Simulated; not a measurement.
# NaGe+ (triplet): wB97M-V, B2PLYP over vertical spin and charge gaps, def2-QZVPP

Aim: run NaGe+ (triplet) with these functionals over vertical spin and charge gaps, and hold them against the top wave-function level at the same points.

Method: def2-QZVPP, all electrons in the functionals, frozen cores in the correlation of double hybrids and RPA; program: unnamed code, Gaussian basis.

The runs, in order: wB97M-V, B2PLYP, at charge 1, triplet; charge 0, doublet; charge 0, quartet; charge 1, singlet; charge 1, quintet.

10 further runs of the same task are left out: 10 set aside as unsound or not needed.

## Step 1: What is computed

The geometry is a PBE0/def2-TZVP stationary point (not a proven minimum). No spin-orbit coupling is included. The filled d shell of Ge may be among the frozen orbitals whatever the setting's name suggests; the logs give the count.

2 atoms, charge 1, spin multiplicity 3.

Atoms are counted from 1 here; the program's logs count them from 0.

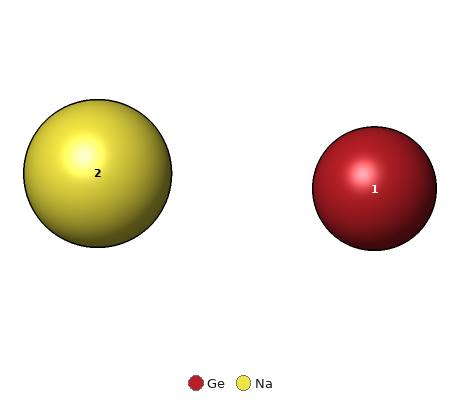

The structure; germanium red, sodium yellow; atoms are numbered from 1 in the order of the file.

No dispersion term is added; wB97M-V holds VV10 nonlocal correlation.

The geometry shown and the zero of energy belong to the point charge 1, triplet. The yardstick, RCCSD(T), and other wave-function levels (R restricted, U unrestricted, valence and pair active spaces) come from earlier runs.

## Step 2: wB97M-V, charge 1, triplet

in.yaml

```yaml
crystal:
  periodic: [false, false, false]
  atoms:
    - {symbol: Ge, position_ang: [0.000000, 0.000000, 0.000000]}
    - {symbol: Na, position_ang: [0.000000, 0.000000, 3.211600]}
basis:
  gaussian: {orbitals: "def2-QZVPP.json"}
total_charge: 1
magnetization: {spin_polarized: true, initial_magnetization: 2}
hamiltonian: {xc: {name: wB97M-V}}
output: {orbitals: {seedname: orbitals}}
```

Command:

```
dft run in.yaml --threads 1 --pin off --events-out ev --progress --plain --max-ram 2393MiB
```

Standard output (excerpt; [...] marks lines left out):

```text
Functional definition: wB97M-V
  name "wB97M-V"
  cite "Mardirossian & Head-Gordon, J. Chem. Phys. 144, 214110 (2016) doi:10.1063/1.4952647"
  cite "Becke, J. Chem. Phys. 107, 8554 (1997) doi:10.1063/1.475007"
  cite "Vydrov & Van Voorhis, J. Chem. Phys. 133, 244103 (2010) doi:10.1063/1.3521275"
  # Of w^i u^j: cxij and so on, Table III.
[...]
  gx(w, u) = 1 - cx + cx01*u + cx10*w
  gss(w, u) = css00 + css04*u^4 + css10*w + css20*w^2 + css43*w^4*u^3
  gos(w, u) = cos00 + cos10*w + (cos20 + cos21*u)*w^2 + (cos60 + cos61*u)*w^6
[...]
      + integral(e_c_pw_mod_opposite_spin*gos(b97_w_opposite, b97_u_opposite)) + vv10(b, c)
879 factors; their error is unknown
177 factors; integrals over basis functions are off by at most 1.2e-4 eV
[...]
mean field -60924.80198001 eV, -2238.9451764512 hartree, gradient 3.0e-5 eV, S^2 2.002587; 1 other end points of the search recorded, 0 dependent functions left out
reference -60924.80202278 eV, -2238.9451780232 hartree; 22, 20 occupied and 125, 127 virtual orbitals, 879 factors
Total energy: -60924.80202278 eV, -2238.9451780232 hartree
```

It took 52 s on 1 thread of Arm Neoverse V2, shared host; peak memory 0.63 GiB.

From the report: ⟨S²⟩ of the determinant 2.003 (pure triplet: 2.00).

## Step 3: wB97M-V, charge 0, doublet

in.yaml: that of step 2 with these lines changed.

```diff
@@ -7,4 +7,3 @@
   gaussian: {orbitals: "def2-QZVPP.json"}
-total_charge: 1
-magnetization: {spin_polarized: true, initial_magnetization: 2}
+magnetization: {spin_polarized: true, initial_magnetization: 1}
 hamiltonian: {xc: {name: wB97M-V}}
```

Same command.

Standard output (excerpt; [...] marks lines left out):

```text
Functional definition: wB97M-V
  name "wB97M-V"
  cite "Mardirossian & Head-Gordon, J. Chem. Phys. 144, 214110 (2016) doi:10.1063/1.4952647"
  cite "Becke, J. Chem. Phys. 107, 8554 (1997) doi:10.1063/1.475007"
  cite "Vydrov & Van Voorhis, J. Chem. Phys. 133, 244103 (2010) doi:10.1063/1.3521275"
  # Of w^i u^j: cxij and so on, Table III.
[...]
  gx(w, u) = 1 - cx + cx01*u + cx10*w
  gss(w, u) = css00 + css04*u^4 + css10*w + css20*w^2 + css43*w^4*u^3
  gos(w, u) = cos00 + cos10*w + (cos20 + cos21*u)*w^2 + (cos60 + cos61*u)*w^6
[...]
      + integral(e_c_pw_mod_opposite_spin*gos(b97_w_opposite, b97_u_opposite)) + vv10(b, c)
879 factors; their error is unknown
177 factors; integrals over basis functions are off by at most 1.2e-4 eV
[...]
mean field -60930.28400402 eV, -2239.1466371181 hartree, gradient 2.3e-5 eV, S^2 1.289045; 11 other end points of the search recorded, 0 dependent functions left out
reference -60930.28405225 eV, -2239.1466388902 hartree; 22, 21 occupied and 125, 126 virtual orbitals, 879 factors
Total energy: -60930.28405225 eV, -2239.1466388902 hartree
```

Wall time 2.3 min (1 thread of Arm Neoverse V2, shared host); peak memory 0.62 GiB.

From the report: ⟨S²⟩ of the determinant 1.289 (pure doublet: 0.75). The determinant is far from a pure spin state, so its energy mixes those of several spin states (harmless only where they are near-degenerate, as at dissociation).

From charge 1, triplet: -126.4 kcal/mol.

## Step 4: wB97M-V, charge 0, quartet

in.yaml: that of step 3 with these lines changed.

```diff
@@ -7,3 +7,3 @@
   gaussian: {orbitals: "def2-QZVPP.json"}
-magnetization: {spin_polarized: true, initial_magnetization: 1}
+magnetization: {spin_polarized: true, initial_magnetization: 3}
 hamiltonian: {xc: {name: wB97M-V}}
```

Same command.

Standard output (excerpt; [...] marks lines left out):

```text
Functional definition: wB97M-V
  name "wB97M-V"
  cite "Mardirossian & Head-Gordon, J. Chem. Phys. 144, 214110 (2016) doi:10.1063/1.4952647"
  cite "Becke, J. Chem. Phys. 107, 8554 (1997) doi:10.1063/1.475007"
  cite "Vydrov & Van Voorhis, J. Chem. Phys. 133, 244103 (2010) doi:10.1063/1.3521275"
  # Of w^i u^j: cxij and so on, Table III.
[...]
  gx(w, u) = 1 - cx + cx01*u + cx10*w
  gss(w, u) = css00 + css04*u^4 + css10*w + css20*w^2 + css43*w^4*u^3
  gos(w, u) = cos00 + cos10*w + (cos20 + cos21*u)*w^2 + (cos60 + cos61*u)*w^6
[...]
      + integral(e_c_pw_mod_opposite_spin*gos(b97_w_opposite, b97_u_opposite)) + vv10(b, c)
879 factors; their error is unknown
177 factors; integrals over basis functions are off by at most 1.2e-4 eV
[...]
mean field -60930.45757176 eV, -2239.1530156146 hartree, gradient 6.5e-5 eV, S^2 3.752327; 1 other end points of the search recorded, 0 dependent functions left out
reference -60930.45762322 eV, -2239.1530175056 hartree; 23, 20 occupied and 124, 127 virtual orbitals, 879 factors
Total energy: -60930.45762322 eV, -2239.1530175056 hartree
```

Run time: 24 s. Hardware: 1 thread of Arm Neoverse V2, shared host; peak memory 0.49 GiB.

From the report: ⟨S²⟩ of the determinant 3.752 (pure quartet: 3.75).

From charge 1, triplet: -130.4 kcal/mol.

## Step 5: wB97M-V, charge 1, singlet

in.yaml: that of step 4 with these lines changed.

```diff
@@ -7,3 +7,4 @@
   gaussian: {orbitals: "def2-QZVPP.json"}
-magnetization: {spin_polarized: true, initial_magnetization: 3}
+total_charge: 1
+magnetization: {spin_polarized: true, initial_magnetization: 0}
 hamiltonian: {xc: {name: wB97M-V}}
```

Same command.

Standard output (excerpt; [...] marks lines left out):

```text
Functional definition: wB97M-V
  name "wB97M-V"
  cite "Mardirossian & Head-Gordon, J. Chem. Phys. 144, 214110 (2016) doi:10.1063/1.4952647"
  cite "Becke, J. Chem. Phys. 107, 8554 (1997) doi:10.1063/1.475007"
  cite "Vydrov & Van Voorhis, J. Chem. Phys. 133, 244103 (2010) doi:10.1063/1.3521275"
  # Of w^i u^j: cxij and so on, Table III.
[...]
  gx(w, u) = 1 - cx + cx01*u + cx10*w
  gss(w, u) = css00 + css04*u^4 + css10*w + css20*w^2 + css43*w^4*u^3
  gos(w, u) = cos00 + cos10*w + (cos20 + cos21*u)*w^2 + (cos60 + cos61*u)*w^6
[...]
      + integral(e_c_pw_mod_opposite_spin*gos(b97_w_opposite, b97_u_opposite)) + vv10(b, c)
879 factors; their error is unknown
177 factors; integrals over basis functions are off by at most 1.2e-4 eV
[...]
mean field -60924.67476111 eV, -2238.9405012430 hartree, gradient 1.1e-5 eV, S^2 0.824718; 7 other end points of the search recorded, 0 dependent functions left out
reference -60924.67480644 eV, -2238.9405029090 hartree; 21, 21 occupied and 126, 126 virtual orbitals, 879 factors
Total energy: -60924.67480644 eV, -2238.9405029090 hartree
```

Run time: 81 s. Hardware: 1 thread of Arm Neoverse V2, shared host; peak memory 0.62 GiB.

From the report: ⟨S²⟩ of the determinant 0.825 (pure singlet: 0.00). The determinant is far from a pure spin state, so its energy mixes those of several spin states (harmless only where they are near-degenerate, as at dissociation).

From charge 1, triplet: +2.9 kcal/mol.

## Step 6: wB97M-V, charge 1, quintet

in.yaml: that of step 5 with these lines changed.

```diff
@@ -8,3 +8,3 @@
 total_charge: 1
-magnetization: {spin_polarized: true, initial_magnetization: 0}
+magnetization: {spin_polarized: true, initial_magnetization: 4}
 hamiltonian: {xc: {name: wB97M-V}}
```

Same command.

Standard output (excerpt; [...] marks lines left out):

```text
Functional definition: wB97M-V
  name "wB97M-V"
  cite "Mardirossian & Head-Gordon, J. Chem. Phys. 144, 214110 (2016) doi:10.1063/1.4952647"
  cite "Becke, J. Chem. Phys. 107, 8554 (1997) doi:10.1063/1.475007"
  cite "Vydrov & Van Voorhis, J. Chem. Phys. 133, 244103 (2010) doi:10.1063/1.3521275"
  # Of w^i u^j: cxij and so on, Table III.
[...]
  gx(w, u) = 1 - cx + cx01*u + cx10*w
  gss(w, u) = css00 + css04*u^4 + css10*w + css20*w^2 + css43*w^4*u^3
  gos(w, u) = cos00 + cos10*w + (cos20 + cos21*u)*w^2 + (cos60 + cos61*u)*w^6
[...]
      + integral(e_c_pw_mod_opposite_spin*gos(b97_w_opposite, b97_u_opposite)) + vv10(b, c)
879 factors; their error is unknown
177 factors; integrals over basis functions are off by at most 1.2e-4 eV
[...]
mean field -60919.37028662 eV, -2238.7455654010 hartree, gradient 4.5e-5 eV, S^2 6.001193; 0 other end points of the search recorded, 0 dependent functions left out
reference -60919.37032550 eV, -2238.7455668299 hartree; 23, 19 occupied and 124, 128 virtual orbitals, 879 factors
Total energy: -60919.37032550 eV, -2238.7455668299 hartree
```

It took 22 s on 1 thread of Arm Neoverse V2, shared host; peak memory 0.49 GiB.

From the report: ⟨S²⟩ of the determinant 6.001 (pure quintet: 6.00).

From charge 1, triplet: +125.3 kcal/mol.

## Step 7: B2PLYP, charge 1, triplet

in.yaml

```yaml
crystal:
  periodic: [false, false, false]
  atoms:
    - {symbol: Ge, position_ang: [0.000000, 0.000000, 0.000000]}
    - {symbol: Na, position_ang: [0.000000, 0.000000, 3.211600]}
basis:
  gaussian: {orbitals: "def2-QZVPP.json"}
total_charge: 1
magnetization: {spin_polarized: true, initial_magnetization: 2}
hamiltonian: {xc: {name: B2PLYP}}
correlation: {electrons: outside_noble_gas}
```

The command is unchanged.

Standard output (excerpt; [...] marks lines left out):

```text
Functional definition: B2PLYP
  name "B2PLYP"
  cite "Grimme, J. Chem. Phys. 124, 034108 (2006) doi:10.1063/1.2148954"
  cite "Becke, Phys. Rev. A 38, 3098 (1988) doi:10.1103/PhysRevA.38.3098"
  cite "Lee, Yang & Parr, Phys. Rev. B 37, 785 (1988) doi:10.1103/PhysRevB.37.785"
[...]
974 factors; integrals over basis functions are off by at most 9.4e-4 eV
[...]
mean field -60913.45061784 eV, -2238.5280215859 hartree, gradient 3.0e-6 eV, S^2 2.004858; 2 other end points of the search recorded, 0 dependent functions left out
19 core orbitals not correlated: weight in the atoms' cores, before any rotation towards them, 1.000 or more for the frozen orbitals, at most 0.000 for the correlated occupied ones
reference -60913.45074848 eV, -2238.5280263869 hartree; 3, 1 occupied and 125, 127 virtual orbitals, 974 factors
second order -1.81872235 eV of doubles, -0.00000000 eV of singles
Total energy: -60913.94180352 eV, -2238.5460723266 hartree
```

Run time: 16 s. Hardware: 1 thread of Arm Neoverse V2, shared host; peak memory 0.36 GiB.

From the report: ⟨S²⟩ of the determinant 2.005 (pure triplet: 2.00).

## Step 8: B2PLYP, charge 0, doublet

in.yaml: that of step 7 with these lines changed.

```diff
@@ -7,4 +7,3 @@
   gaussian: {orbitals: "def2-QZVPP.json"}
-total_charge: 1
-magnetization: {spin_polarized: true, initial_magnetization: 2}
+magnetization: {spin_polarized: true, initial_magnetization: 1}
 hamiltonian: {xc: {name: B2PLYP}}
```

Launched as before.

Standard output (excerpt; [...] marks lines left out):

```text
Functional definition: B2PLYP
  name "B2PLYP"
  cite "Grimme, J. Chem. Phys. 124, 034108 (2006) doi:10.1063/1.2148954"
  cite "Becke, Phys. Rev. A 38, 3098 (1988) doi:10.1103/PhysRevA.38.3098"
  cite "Lee, Yang & Parr, Phys. Rev. B 37, 785 (1988) doi:10.1103/PhysRevB.37.785"
[...]
974 factors; integrals over basis functions are off by at most 9.4e-4 eV
[...]
mean field -60918.79767952 eV, -2238.7245224783 hartree, gradient 1.4e-6 eV, S^2 1.462359; 11 other end points of the search recorded, 0 dependent functions left out
19 core orbitals not correlated: weight in the atoms' cores, before any rotation towards them, 1.000 or more for the frozen orbitals, at most 0.000 for the correlated occupied ones
reference -60918.79780526 eV, -2238.7245270991 hartree; 3, 2 occupied and 125, 126 virtual orbitals, 974 factors
second order -2.51876506 eV of doubles, -0.00000000 eV of singles
Total energy: -60919.47787183 eV, -2238.7495190845 hartree
```

Run time: 52 s. Hardware: 1 thread of Arm Neoverse V2, shared host; peak memory 0.36 GiB.

From the report: ⟨S²⟩ of the determinant 1.462 (pure doublet: 0.75). The determinant is far from a pure spin state, so its energy mixes those of several spin states (harmless only where they are near-degenerate, as at dissociation).

From charge 1, triplet: -127.7 kcal/mol.

## Step 9: B2PLYP, charge 0, quartet

in.yaml: that of step 8 with these lines changed.

```diff
@@ -7,3 +7,3 @@
   gaussian: {orbitals: "def2-QZVPP.json"}
-magnetization: {spin_polarized: true, initial_magnetization: 1}
+magnetization: {spin_polarized: true, initial_magnetization: 3}
 hamiltonian: {xc: {name: B2PLYP}}
```

The command is unchanged.

Standard output (excerpt; [...] marks lines left out):

```text
Functional definition: B2PLYP
  name "B2PLYP"
  cite "Grimme, J. Chem. Phys. 124, 034108 (2006) doi:10.1063/1.2148954"
  cite "Becke, Phys. Rev. A 38, 3098 (1988) doi:10.1103/PhysRevA.38.3098"
  cite "Lee, Yang & Parr, Phys. Rev. B 37, 785 (1988) doi:10.1103/PhysRevB.37.785"
[...]
974 factors; integrals over basis functions are off by at most 9.4e-4 eV
[...]
mean field -60918.96299339 eV, -2238.7305976509 hartree, gradient 2.6e-6 eV, S^2 3.751608; 4 other end points of the search recorded, 0 dependent functions left out
19 core orbitals not correlated: weight in the atoms' cores, before any rotation towards them, 1.000 or more for the frozen orbitals, at most 0.000 for the correlated occupied ones
reference -60918.96312414 eV, -2238.7306024559 hartree; 4, 1 occupied and 124, 127 virtual orbitals, 974 factors
second order -2.39494839 eV of doubles, -0.00000000 eV of singles
Total energy: -60919.60976020 eV, -2238.7543658929 hartree
```

Run time: 20 s. Hardware: 1 thread of Arm Neoverse V2, shared host; peak memory 0.38 GiB.

From the report: ⟨S²⟩ of the determinant 3.752 (pure quartet: 3.75).

From charge 1, triplet: -130.7 kcal/mol.

## Step 10: B2PLYP, charge 1, singlet

in.yaml: that of step 9 with these lines changed.

```diff
@@ -7,3 +7,4 @@
   gaussian: {orbitals: "def2-QZVPP.json"}
-magnetization: {spin_polarized: true, initial_magnetization: 3}
+total_charge: 1
+magnetization: {spin_polarized: true, initial_magnetization: 0}
 hamiltonian: {xc: {name: B2PLYP}}
```

Same command.

Standard output (excerpt; [...] marks lines left out):

```text
Functional definition: B2PLYP
  name "B2PLYP"
  cite "Grimme, J. Chem. Phys. 124, 034108 (2006) doi:10.1063/1.2148954"
  cite "Becke, Phys. Rev. A 38, 3098 (1988) doi:10.1103/PhysRevA.38.3098"
  cite "Lee, Yang & Parr, Phys. Rev. B 37, 785 (1988) doi:10.1103/PhysRevB.37.785"
[...]
974 factors; integrals over basis functions are off by at most 9.4e-4 eV
[...]
mean field -60913.31595275 eV, -2238.5230727351 hartree, gradient 4.6e-6 eV, S^2 0.893121; 8 other end points of the search recorded, 0 dependent functions left out
19 core orbitals not correlated: weight in the atoms' cores, before any rotation towards them, 1.000 or more for the frozen orbitals, at most 0.000 for the correlated occupied ones
reference -60913.31608537 eV, -2238.5230776089 hartree; 2, 2 occupied and 126, 126 virtual orbitals, 974 factors
second order -1.81041429 eV of doubles, -0.00000000 eV of singles
Total energy: -60913.80489723 eV, -2238.5410411133 hartree
```

Wall time 36 s (1 thread of Arm Neoverse V2, shared host); peak memory 0.39 GiB.

From the report: ⟨S²⟩ of the determinant 0.893 (pure singlet: 0.00). The determinant is far from a pure spin state, so its energy mixes those of several spin states (harmless only where they are near-degenerate, as at dissociation).

From charge 1, triplet: +3.2 kcal/mol.

## Step 11: B2PLYP, charge 1, quintet

in.yaml: that of step 10 with these lines changed.

```diff
@@ -8,3 +8,3 @@
 total_charge: 1
-magnetization: {spin_polarized: true, initial_magnetization: 0}
+magnetization: {spin_polarized: true, initial_magnetization: 4}
 hamiltonian: {xc: {name: B2PLYP}}
```

Same command.

Standard output (excerpt; [...] marks lines left out):

```text
Functional definition: B2PLYP
  name "B2PLYP"
  cite "Grimme, J. Chem. Phys. 124, 034108 (2006) doi:10.1063/1.2148954"
  cite "Becke, Phys. Rev. A 38, 3098 (1988) doi:10.1103/PhysRevA.38.3098"
  cite "Lee, Yang & Parr, Phys. Rev. B 37, 785 (1988) doi:10.1103/PhysRevB.37.785"
[...]
974 factors; integrals over basis functions are off by at most 9.4e-4 eV
[...]
mean field -60908.42620330 eV, -2238.3433777574 hartree, gradient 4.8e-6 eV, S^2 6.001191; 0 other end points of the search recorded, 0 dependent functions left out
19 core orbitals not correlated: weight in the atoms' cores, before any rotation towards them, 1.000 or more for the frozen orbitals, at most 0.000 for the correlated occupied ones
reference -60908.42634758 eV, -2238.3433830594 hartree; 4, 0 occupied and 124, 128 virtual orbitals, 974 factors
second order -0.64907304 eV of doubles, -0.00000000 eV of singles
Total energy: -60908.60159730 eV, -2238.3498233679 hartree
```

Run time: 8 s. Hardware: 1 thread of Arm Neoverse V2, shared host; peak memory 0.33 GiB.

From the report: ⟨S²⟩ of the determinant 6.001 (pure quintet: 6.00).

From charge 1, triplet: +123.1 kcal/mol.

## Step 12: Against the wave-function levels

No level is safe as a reference over these points; RCCSD(T) serves as a yardstick only. It comes from earlier runs at the same points. Energies in kcal/mol, counted from charge 1, triplet; blanks weren't run or aren't comparable.

```csv
level,adding an electron (doublet),adding an electron (quartet),triplet to singlet,triplet to quintet
RCCSD(T),-123.0,-131.4,8.9,106.7
wB97M-V,-126.4,-130.4,2.9,125.3
B2PLYP,-127.7,-130.7,3.2,123.1
```

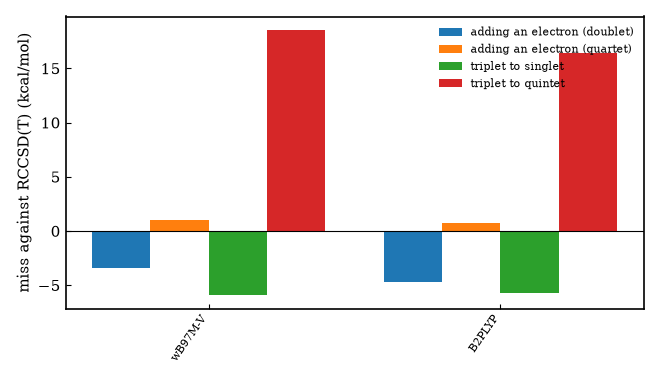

Misses of the gaps against RCCSD(T).

Largest miss and mean time a point (RCCSD(T) took 65 s a point; shared hosts):

```csv
level,largest miss (kcal/mol),where,time a point
wB97M-V,+18.6,triplet to quintet,63 s
B2PLYP,+16.4,triplet to quintet,26 s
```

## Step 13: Results

| quantity | value |
| --- | --- |
| adding an electron (doublet), RCCSD(T) | -123.0 kcal/mol |
| adding an electron (quartet), RCCSD(T) | -131.4 kcal/mol |
| triplet to singlet, RCCSD(T) | 8.9 kcal/mol |
| triplet to quintet, RCCSD(T) | 106.7 kcal/mol |
| largest miss, wB97M-V | +18.6 kcal/mol (triplet to quintet) |
| largest miss, B2PLYP | +16.4 kcal/mol (triplet to quintet) |

In words: Of the functionals, B2PLYP keep the smallest largest miss at the points compared (at most 16.4 kcal/mol) and wB97M-V strays most (18.6 kcal/mol, at triplet to quintet). wB97M-V, B2PLYP clearly break the spin symmetry at some points (⟨S²⟩ up to 0.89 above the pure value), so energy there is bought with a mixed spin. Functionals and the yardstick converge differently with the basis, so part of each miss in def2-QZVPP is the basis. The yardstick itself may be off where one determinant is a poor start.
